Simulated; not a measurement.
# BF2 (quartet): PBE, r2SCAN, B97M-V, PBE0, B3LYP, BHLYP over vertical spin and charge gaps and displaced geometries, cc-pVDZ, part 2 of 3

Gaussian basis; cc-pVDZ, all electrons in the functionals. Earlier steps stand in the parts before.

## 17. B97M-V, displaced geometry v2

in.yaml

```yaml
crystal:
  periodic: [false, false, false]
  atoms:
    - {symbol: B, position_ang: [0.098530, -0.854846, -0.005842]}
    - {symbol: F, position_ang: [-0.066344, 0.259436, -0.962199]}
    - {symbol: F, position_ang: [0.010276, 0.227012, 0.965523]}
basis:
  gaussian: {orbitals: cc-pVDZ}
magnetization: {spin_polarized: true, initial_magnetization: 3}
hamiltonian: {xc: {name: B97M-V}}
```

On the command line:

```bash
$ dft run in.yaml --threads 1 --pin off --events-out ev --progress --plain --max-ram 2393MiB
```

Output, cut to the lines that bear on the results:

```text
Functional definition: B97M-V
  name "B97M-V"
  cite "Mardirossian & Head-Gordon, J. Chem. Phys. 142, 074111 (2015) doi:10.1063/1.4907719"
  cite "Becke, J. Chem. Phys. 107, 8554 (1997) doi:10.1063/1.475007"
  cite "Vydrov & Van Voorhis, J. Chem. Phys. 133, 244103 (2010) doi:10.1063/1.3521275"
  # Of w^i u^j: cxij and so on, Table III.
[...]
  gx(w, u) = cx00 + cx01*u + cx02*u^2 + (cx10 + cx11*u)*w
[...]
  gos(w, u) = cos00 + cos01*u + cos03*u^3 + cos10*w + cos32*w^3*u^2
[...]
      + integral(e_c_pw_mod_opposite_spin*gos(b97_w_opposite, b97_u_opposite)) + vv10(b, c)
426 factors; their error is unknown
[...]
mean field -6101.33480291 eV, -224.2199183737 hartree, gradient 1.3e-5 eV, S^2 3.755156; 1 other end points of the search recorded, 0 dependent functions left out
reference -6101.33483961 eV, -224.2199197225 hartree; 13, 10 occupied and 29, 32 virtual orbitals, 426 factors
Total energy: -6101.33483961 eV, -224.2199197225 hartree
```

Run time: 3.5 s. Hardware: 1 thread of Arm Neoverse V1, shared host.

From the report: ⟨S²⟩ of the determinant 3.755 (pure quartet: 3.75).

From charge 0, quartet: +0.7 kJ/mol.

## 18. PBE0, charge 0, quartet

in.yaml

```yaml
crystal:
  periodic: [false, false, false]
  atoms:
    - {symbol: B, position_ang: [0.000000, -0.860948, 0.000000]}
    - {symbol: F, position_ang: [0.000000, 0.244960, -0.967951]}
    - {symbol: F, position_ang: [0.000000, 0.244960, 0.967951]}
basis:
  gaussian: {orbitals: cc-pVDZ}
magnetization: {spin_polarized: true, initial_magnetization: 3}
hamiltonian: {xc: {name: PBE0}}
output: {forces: true, orbitals: {seedname: orbitals}}
```

Same command.

Output:

```text
Functional definition: PBE0
  name "PBE0"
  cite "Adamo & Barone, J. Chem. Phys. 110, 6158 (1999) doi:10.1063/1.478522"
  cite "Perdew, Burke & Ernzerhof, Phys. Rev. Lett. 77, 3865 (1996) doi:10.1103/PhysRevLett.77.3865"
  parent pbe
  parameter a = 0.25
  parameter kappa = 0.804
  parameter beta = 0.06672455060314922
  exchange = (1 - a)*pbe_x(kappa = kappa, mu = beta*pi^2/3) + a*exact_x
  correlation = pbe_c(beta = beta)
391 factors; integrals over basis functions are off by at most 4.4e-4 eV
mean field evaluation 1: about -6096.5302 eV, gradient 6.8e0 eV
mean field evaluation 2: about -6096.9411 eV, gradient 1.7e0 eV
mean field evaluation 4: about -6096.9714 eV, gradient 3.6e-1 eV
mean field evaluation 8: about -6097.0764 eV, gradient 4.2e-3 eV
mean field evaluation 16: about -6097.0764 eV, gradient 1.3e-5 eV
mean field -6097.07643421 eV, -224.0634262104 hartree, gradient 1.3e-5 eV, S^2 3.755493; 1 other end points of the search recorded, 0 dependent functions left out
the calculation of the forces begins
reference -6097.07645405 eV, -224.0634269394 hartree; 13, 10 occupied and 29, 32 virtual orbitals, 391 factors
Total energy: -6097.07645405 eV, -224.0634269394 hartree
Atom 0 at     0.000000    -0.860948     0.000000 Å, force     0.000000    -0.922705     0.000000 eV/Å
Atom 1 at     0.000000     0.244960    -0.967951 Å, force    -0.000000     0.461352    -0.520127 eV/Å
Atom 2 at     0.000000     0.244960     0.967951 Å, force    -0.000000     0.461352     0.520127 eV/Å
Dipole moment:    -0.000000     0.073987    -0.000000 e Å
```

Run time: 1.2 s. Hardware: 1 thread of Arm Neoverse V1, shared host.

From the report: ⟨S²⟩ of the determinant 3.755 (pure quartet: 3.75).

## 19. PBE0, charge 0, doublet

Edit in.yaml of step 18 so:

```diff
@@ -8,4 +8,4 @@
   gaussian: {orbitals: cc-pVDZ}
-magnetization: {spin_polarized: true, initial_magnetization: 3}
+magnetization: {spin_polarized: true, initial_magnetization: 1}
 hamiltonian: {xc: {name: PBE0}}
-output: {forces: true, orbitals: {seedname: orbitals}}
+output: {orbitals: {seedname: orbitals}}
```

The command is unchanged.

Output, cut to the lines that bear on the results:

```text
Functional definition: PBE0
  name "PBE0"
  cite "Adamo & Barone, J. Chem. Phys. 110, 6158 (1999) doi:10.1063/1.478522"
  cite "Perdew, Burke & Ernzerhof, Phys. Rev. Lett. 77, 3865 (1996) doi:10.1103/PhysRevLett.77.3865"
  parent pbe
[...]
391 factors; integrals over basis functions are off by at most 4.4e-4 eV
[...]
mean field -6102.46901978 eV, -224.2616000747 hartree, gradient 8.0e-6 eV, S^2 0.752497; 0 other end points of the search recorded, 0 dependent functions left out
reference -6102.46903735 eV, -224.2616007207 hartree; 12, 11 occupied and 30, 31 virtual orbitals, 391 factors
Total energy: -6102.46903735 eV, -224.2616007207 hartree
```

Run time: 0.99 s. Hardware: 1 thread of Arm Neoverse V1, shared host.

From the report: ⟨S²⟩ of the determinant 0.752 (pure doublet: 0.75).

From charge 0, quartet: -520.3 kJ/mol.

## 20. PBE0, charge 0, sextet

Edit in.yaml of step 19 so:

```diff
@@ -8,3 +8,3 @@
   gaussian: {orbitals: cc-pVDZ}
-magnetization: {spin_polarized: true, initial_magnetization: 1}
+magnetization: {spin_polarized: true, initial_magnetization: 5}
 hamiltonian: {xc: {name: PBE0}}
```

The command is unchanged.

Output, cut to the lines that bear on the results:

```text
Functional definition: PBE0
  name "PBE0"
  cite "Adamo & Barone, J. Chem. Phys. 110, 6158 (1999) doi:10.1063/1.478522"
  cite "Perdew, Burke & Ernzerhof, Phys. Rev. Lett. 77, 3865 (1996) doi:10.1103/PhysRevLett.77.3865"
  parent pbe
[...]
392 factors; integrals over basis functions are off by at most 4.4e-4 eV
[...]
mean field -6085.07457965 eV, -223.6223661904 hartree, gradient 1.9e-6 eV, S^2 8.754410; 5 other end points of the search recorded, 0 dependent functions left out
reference -6085.07460183 eV, -223.6223670054 hartree; 14, 9 occupied and 28, 33 virtual orbitals, 392 factors
Total energy: -6085.07460183 eV, -223.6223670054 hartree
```

It took 4.8 s on 1 thread of Arm Neoverse V1, shared host.

From the report: ⟨S²⟩ of the determinant 8.754 (pure sextet: 8.75).

From charge 0, quartet: +1158.0 kJ/mol.

## 21. PBE0, charge 1, triplet

Edit in.yaml of step 20 so:

```diff
@@ -8,3 +8,4 @@
   gaussian: {orbitals: cc-pVDZ}
-magnetization: {spin_polarized: true, initial_magnetization: 5}
+total_charge: 1
+magnetization: {spin_polarized: true, initial_magnetization: 2}
 hamiltonian: {xc: {name: PBE0}}
```

Launched as before.

Output, cut to the lines that bear on the results:

```text
Functional definition: PBE0
  name "PBE0"
  cite "Adamo & Barone, J. Chem. Phys. 110, 6158 (1999) doi:10.1063/1.478522"
  cite "Perdew, Burke & Ernzerhof, Phys. Rev. Lett. 77, 3865 (1996) doi:10.1103/PhysRevLett.77.3865"
  parent pbe
[...]
391 factors; integrals over basis functions are off by at most 4.4e-4 eV
[...]
mean field -6089.51292785 eV, -223.7854724785 hartree, gradient 4.3e-5 eV, S^2 2.005766; 1 other end points of the search recorded, 0 dependent functions left out
reference -6089.51294316 eV, -223.7854730409 hartree; 12, 10 occupied and 30, 32 virtual orbitals, 391 factors
Total energy: -6089.51294316 eV, -223.7854730409 hartree
```

Run time: 1.2 s. Hardware: 1 thread of Arm Neoverse V1, shared host.

From the report: ⟨S²⟩ of the determinant 2.006 (pure triplet: 2.00).

From charge 0, quartet: +729.8 kJ/mol.

Orbitals, density, ELF and potential are computed afterwards from the orbital file.

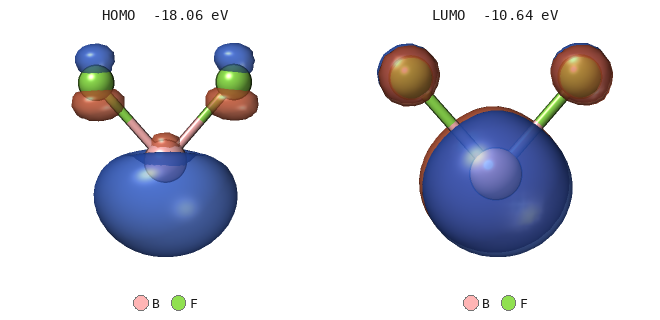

Frontier orbitals at PBE0/cc-pVDZ (alpha spin); each surface holds 70 % of the orbital's density, blue and red mark the sign.

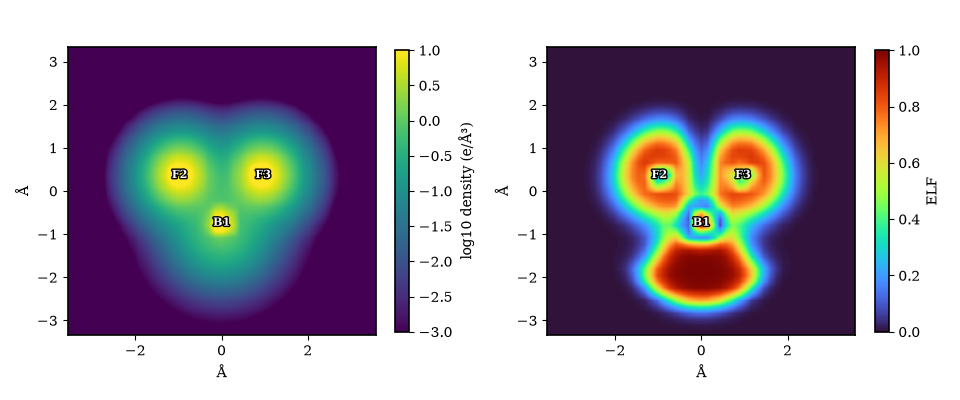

Density (left) and ELF (right) in a plane through or near 3 of the atoms.

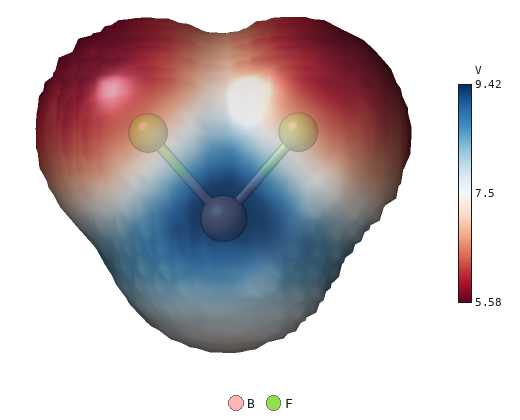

Electrostatic potential on the surface of density 0.002 e/bohr³; red is low, blue high. It runs from 5.58 V near F3 to 9.42 V near B1.

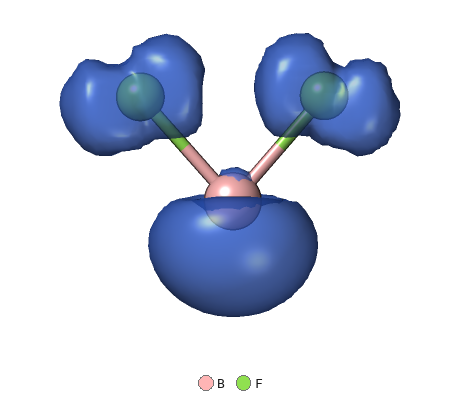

Spin density at ±0.1 e/Å³ (alpha excess blue, beta excess red).

## 22. PBE0, charge 1, quintet

Edit in.yaml of step 21 so:

```diff
@@ -9,4 +9,4 @@
 total_charge: 1
-magnetization: {spin_polarized: true, initial_magnetization: 2}
+magnetization: {spin_polarized: true, initial_magnetization: 4}
 hamiltonian: {xc: {name: PBE0}}
-output: {orbitals: {seedname: orbitals}}
+output: {forces: true, orbitals: {seedname: orbitals}}
```

Launched as before.

Output, cut to the lines that bear on the results:

```text
Functional definition: PBE0
  name "PBE0"
  cite "Adamo & Barone, J. Chem. Phys. 110, 6158 (1999) doi:10.1063/1.478522"
  cite "Perdew, Burke & Ernzerhof, Phys. Rev. Lett. 77, 3865 (1996) doi:10.1103/PhysRevLett.77.3865"
  parent pbe
[...]
391 factors; integrals over basis functions are off by at most 4.4e-4 eV
[...]
mean field -6081.01016764 eV, -223.4730018042 hartree, gradient 2.6e-6 eV, S^2 6.004457; 5 other end points of the search recorded, 0 dependent functions left out
[...]
WARN: the results are in doubt because the forces break the atoms' symmetry
Total energy: -6081.01018692 eV, -223.4730025125 hartree
Atom 0 at     0.000000    -0.860948     0.000000 Å, force     0.000000    -5.509646     0.981655 eV/Å
Atom 1 at     0.000000     0.244960    -0.967951 Å, force     0.000000     3.315606    -3.743602 eV/Å
Atom 2 at     0.000000     0.244960     0.967951 Å, force    -0.000000     2.194040     2.761946 eV/Å
Dipole moment:    -0.000000     0.009848    -0.063232 e Å
In doubt: the forces break the atoms' symmetry
```

Wall time 4.4 s (1 thread of Arm Neoverse V1, shared host).

From the report: ⟨S²⟩ of the determinant 6.004 (pure quintet: 6.00). Mind the lines of doubt at the end of the log.

From charge 0, quartet: +1550.2 kJ/mol.

## 23. PBE0, displaced geometry v1

in.yaml

```yaml
crystal:
  periodic: [false, false, false]
  atoms:
    - {symbol: B, position_ang: [-0.018021, -0.871467, 0.025270]}
    - {symbol: F, position_ang: [-0.018855, 0.218298, -0.953834]}
    - {symbol: F, position_ang: [0.029109, 0.277608, 0.939455]}
basis:
  gaussian: {orbitals: cc-pVDZ}
magnetization: {spin_polarized: true, initial_magnetization: 3}
hamiltonian: {xc: {name: PBE0}}
output: {orbitals: {seedname: orbitals}}
```

The command is unchanged.

Output, cut to the lines that bear on the results:

```text
Functional definition: PBE0
  name "PBE0"
  cite "Adamo & Barone, J. Chem. Phys. 110, 6158 (1999) doi:10.1063/1.478522"
  cite "Perdew, Burke & Ernzerhof, Phys. Rev. Lett. 77, 3865 (1996) doi:10.1103/PhysRevLett.77.3865"
  parent pbe
[...]
392 factors; integrals over basis functions are off by at most 4.5e-4 eV
[...]
mean field -6097.06029043 eV, -224.0628329375 hartree, gradient 1.5e-5 eV, S^2 3.755317; 1 other end points of the search recorded, 0 dependent functions left out
reference -6097.06031039 eV, -224.0628336708 hartree; 13, 10 occupied and 29, 32 virtual orbitals, 392 factors
Total energy: -6097.06031039 eV, -224.0628336708 hartree
```

Wall time 1.1 s (1 thread of Arm Neoverse V1, shared host).

From the report: ⟨S²⟩ of the determinant 3.755 (pure quartet: 3.75).

From charge 0, quartet: +1.6 kJ/mol.

## 24. PBE0, displaced geometry v2

in.yaml

```yaml
crystal:
  periodic: [false, false, false]
  atoms:
    - {symbol: B, position_ang: [0.098530, -0.854846, -0.005842]}
    - {symbol: F, position_ang: [-0.066344, 0.259436, -0.962199]}
    - {symbol: F, position_ang: [0.010276, 0.227012, 0.965523]}
basis:
  gaussian: {orbitals: cc-pVDZ}
magnetization: {spin_polarized: true, initial_magnetization: 3}
hamiltonian: {xc: {name: PBE0}}
output: {orbitals: {seedname: orbitals}}
```

Same command.

Output, cut to the lines that bear on the results:

```text
Functional definition: PBE0
  name "PBE0"
  cite "Adamo & Barone, J. Chem. Phys. 110, 6158 (1999) doi:10.1063/1.478522"
  cite "Perdew, Burke & Ernzerhof, Phys. Rev. Lett. 77, 3865 (1996) doi:10.1103/PhysRevLett.77.3865"
  parent pbe
[...]
391 factors; integrals over basis functions are off by at most 4.5e-4 eV
[...]
mean field -6097.07095203 eV, -224.0632247439 hartree, gradient 1.8e-5 eV, S^2 3.755457; 1 other end points of the search recorded, 0 dependent functions left out
reference -6097.07097190 eV, -224.0632254740 hartree; 13, 10 occupied and 29, 32 virtual orbitals, 391 factors
Total energy: -6097.07097190 eV, -224.0632254740 hartree
```

It took 1.1 s on 1 thread of Arm Neoverse V1, shared host.

From the report: ⟨S²⟩ of the determinant 3.755 (pure quartet: 3.75).

From charge 0, quartet: +0.5 kJ/mol.

Orbitals, density, ELF and potential are computed afterwards from the orbital file.

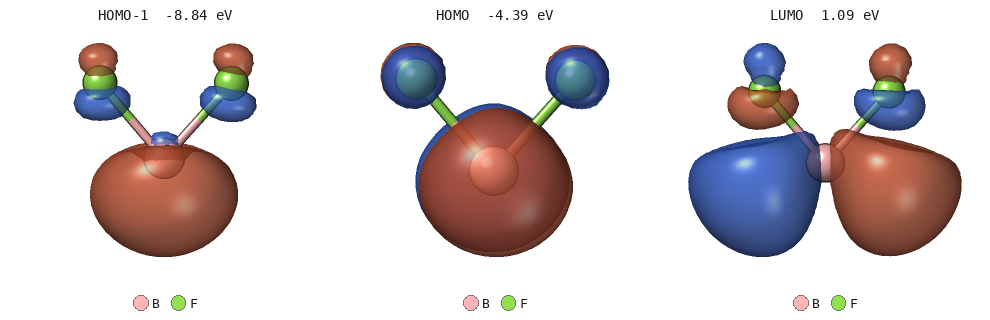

PBE0/cc-pVDZ orbitals (alpha spin) near the gap, drawn at the value that encloses 70 % of each; the two colours are the two signs.

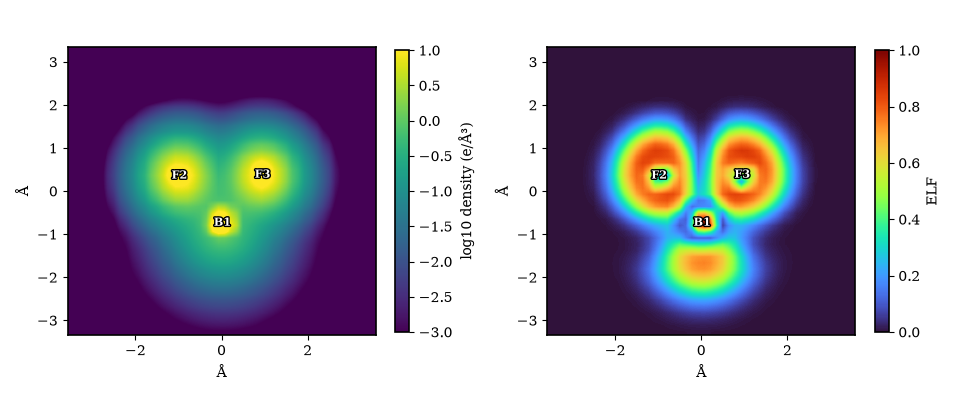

Density (left) and ELF (right) in a plane through or near 3 of the atoms.

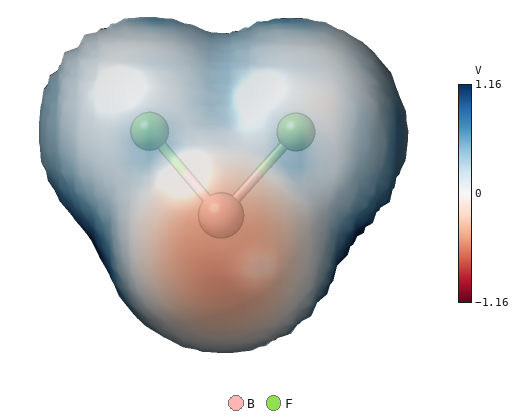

The potential that a unit positive charge feels on the 0.002 e/bohr³ surface, from -0.53 V near B1 to 1.16 V near F3.

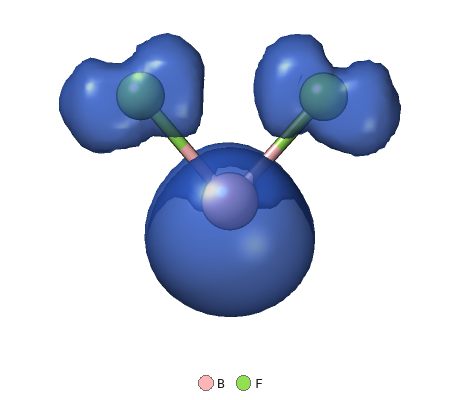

Spin density at ±0.1 e/Å³ (alpha excess blue, beta excess red).

## 25. B3LYP, charge 0, quartet

in.yaml

```yaml
crystal:
  periodic: [false, false, false]
  atoms:
    - {symbol: B, position_ang: [0.000000, -0.860948, 0.000000]}
    - {symbol: F, position_ang: [0.000000, 0.244960, -0.967951]}
    - {symbol: F, position_ang: [0.000000, 0.244960, 0.967951]}
basis:
  gaussian: {orbitals: cc-pVDZ}
magnetization: {spin_polarized: true, initial_magnetization: 3}
hamiltonian: {xc: {name: B3LYP}}
```

Same command.

Output, cut to the lines that bear on the results:

```text
Functional definition: B3LYP
  name "B3LYP"
  cite "Stephens, Devlin, Chabalowski & Frisch, J. Phys. Chem. 98, 11623 (1994) doi:10.1021/j100096a001"
  cite "Becke, Phys. Rev. A 38, 3098 (1988) doi:10.1103/PhysRevA.38.3098"
  cite "Lee, Yang & Parr, Phys. Rev. B 37, 785 (1988) doi:10.1103/PhysRevB.37.785"
  cite "Vosko, Wilk & Nusair, Can. J. Phys. 58, 1200 (1980) doi:10.1139/p80-159"
[...]
391 factors; integrals over basis functions are off by at most 4.4e-4 eV
[...]
mean field -6103.14977836 eV, -224.2866174912 hartree, gradient 5.0e-5 eV, S^2 3.754771; 1 other end points of the search recorded, 0 dependent functions left out
reference -6103.14993666 eV, -224.2866233087 hartree; 13, 10 occupied and 29, 32 virtual orbitals, 391 factors
Total energy: -6103.14993666 eV, -224.2866233087 hartree
```

It took 1.1 s on 1 thread of Arm Neoverse V1, shared host.

From the report: ⟨S²⟩ of the determinant 3.755 (pure quartet: 3.75).

## 26. B3LYP, charge 0, doublet

Edit in.yaml of step 25 so:

```diff
@@ -8,3 +8,3 @@
   gaussian: {orbitals: cc-pVDZ}
-magnetization: {spin_polarized: true, initial_magnetization: 3}
+magnetization: {spin_polarized: true, initial_magnetization: 1}
 hamiltonian: {xc: {name: B3LYP}}
```

Same command.

Output, cut to the lines that bear on the results:

```text
Functional definition: B3LYP
  name "B3LYP"
  cite "Stephens, Devlin, Chabalowski & Frisch, J. Phys. Chem. 98, 11623 (1994) doi:10.1021/j100096a001"
  cite "Becke, Phys. Rev. A 38, 3098 (1988) doi:10.1103/PhysRevA.38.3098"
  cite "Lee, Yang & Parr, Phys. Rev. B 37, 785 (1988) doi:10.1103/PhysRevB.37.785"
  cite "Vosko, Wilk & Nusair, Can. J. Phys. 58, 1200 (1980) doi:10.1139/p80-159"
[...]
391 factors; integrals over basis functions are off by at most 4.4e-4 eV
[...]
mean field -6108.62763702 eV, -224.4879250840 hartree, gradient 5.2e-5 eV, S^2 0.751958; 0 other end points of the search recorded, 0 dependent functions left out
reference -6108.62779352 eV, -224.4879308352 hartree; 12, 11 occupied and 30, 31 virtual orbitals, 391 factors
Total energy: -6108.62779352 eV, -224.4879308352 hartree
```

Run time: 1 s. Hardware: 1 thread of Arm Neoverse V1, shared host.

From the report: ⟨S²⟩ of the determinant 0.752 (pure doublet: 0.75).

From charge 0, quartet: -528.5 kJ/mol.

## 27. B3LYP, charge 0, sextet

Edit in.yaml of step 26 so:

```diff
@@ -8,3 +8,3 @@
   gaussian: {orbitals: cc-pVDZ}
-magnetization: {spin_polarized: true, initial_magnetization: 1}
+magnetization: {spin_polarized: true, initial_magnetization: 5}
 hamiltonian: {xc: {name: B3LYP}}
```

Same command.

Output, cut to the lines that bear on the results:

```text
Functional definition: B3LYP
  name "B3LYP"
  cite "Stephens, Devlin, Chabalowski & Frisch, J. Phys. Chem. 98, 11623 (1994) doi:10.1021/j100096a001"
  cite "Becke, Phys. Rev. A 38, 3098 (1988) doi:10.1103/PhysRevA.38.3098"
  cite "Lee, Yang & Parr, Phys. Rev. B 37, 785 (1988) doi:10.1103/PhysRevB.37.785"
  cite "Vosko, Wilk & Nusair, Can. J. Phys. 58, 1200 (1980) doi:10.1139/p80-159"
[...]
392 factors; integrals over basis functions are off by at most 4.4e-4 eV
[...]
mean field -6090.88551298 eV, -223.8359140517 hartree, gradient 1.8e-6 eV, S^2 8.754898; 7 other end points of the search recorded, 0 dependent functions left out
reference -6090.88568538 eV, -223.8359203873 hartree; 14, 9 occupied and 28, 33 virtual orbitals, 392 factors
Total energy: -6090.88568538 eV, -223.8359203873 hartree
```

Wall time 5.5 s (1 thread of Arm Neoverse V1, shared host).

From the report: ⟨S²⟩ of the determinant 8.755 (pure sextet: 8.75).

From charge 0, quartet: +1183.3 kJ/mol.

## 28. B3LYP, charge 1, triplet

Edit in.yaml of step 27 so:

```diff
@@ -8,3 +8,4 @@
   gaussian: {orbitals: cc-pVDZ}
-magnetization: {spin_polarized: true, initial_magnetization: 5}
+total_charge: 1
+magnetization: {spin_polarized: true, initial_magnetization: 2}
 hamiltonian: {xc: {name: B3LYP}}
```

Same command.

Output, cut to the lines that bear on the results:

```text
Functional definition: B3LYP
  name "B3LYP"
  cite "Stephens, Devlin, Chabalowski & Frisch, J. Phys. Chem. 98, 11623 (1994) doi:10.1021/j100096a001"
  cite "Becke, Phys. Rev. A 38, 3098 (1988) doi:10.1103/PhysRevA.38.3098"
  cite "Lee, Yang & Parr, Phys. Rev. B 37, 785 (1988) doi:10.1103/PhysRevB.37.785"
  cite "Vosko, Wilk & Nusair, Can. J. Phys. 58, 1200 (1980) doi:10.1139/p80-159"
[...]
391 factors; integrals over basis functions are off by at most 4.4e-4 eV
[...]
mean field -6095.67581472 eV, -224.0119543936 hartree, gradient 2.7e-5 eV, S^2 2.004789; 1 other end points of the search recorded, 0 dependent functions left out
reference -6095.67594968 eV, -224.0119593531 hartree; 12, 10 occupied and 30, 32 virtual orbitals, 391 factors
Total energy: -6095.67594968 eV, -224.0119593531 hartree
```

Wall time 1.1 s (1 thread of Arm Neoverse V1, shared host).

From the report: ⟨S²⟩ of the determinant 2.005 (pure triplet: 2.00).

From charge 0, quartet: +721.1 kJ/mol.

## 29. B3LYP, charge 1, quintet

Edit in.yaml of step 28 so:

```diff
@@ -9,3 +9,3 @@
 total_charge: 1
-magnetization: {spin_polarized: true, initial_magnetization: 2}
+magnetization: {spin_polarized: true, initial_magnetization: 4}
 hamiltonian: {xc: {name: B3LYP}}
```

Same command.

Output, cut to the lines that bear on the results:

```text
Functional definition: B3LYP
  name "B3LYP"
  cite "Stephens, Devlin, Chabalowski & Frisch, J. Phys. Chem. 98, 11623 (1994) doi:10.1021/j100096a001"
  cite "Becke, Phys. Rev. A 38, 3098 (1988) doi:10.1103/PhysRevA.38.3098"
  cite "Lee, Yang & Parr, Phys. Rev. B 37, 785 (1988) doi:10.1103/PhysRevB.37.785"
  cite "Vosko, Wilk & Nusair, Can. J. Phys. 58, 1200 (1980) doi:10.1139/p80-159"
[...]
391 factors; integrals over basis functions are off by at most 4.4e-4 eV
[...]
mean field -6086.93982864 eV, -223.6909128267 hartree, gradient 4.3e-6 eV, S^2 6.004900; 8 other end points of the search recorded, 0 dependent functions left out
reference -6086.93997906 eV, -223.6909183544 hartree; 13, 9 occupied and 29, 33 virtual orbitals, 391 factors
Total energy: -6086.93997906 eV, -223.6909183544 hartree
```

Run time: 4.8 s. Hardware: 1 thread of Arm Neoverse V1, shared host.

From the report: ⟨S²⟩ of the determinant 6.005 (pure quintet: 6.00).

From charge 0, quartet: +1564.0 kJ/mol.

(Part 2 of 3 ends here.)
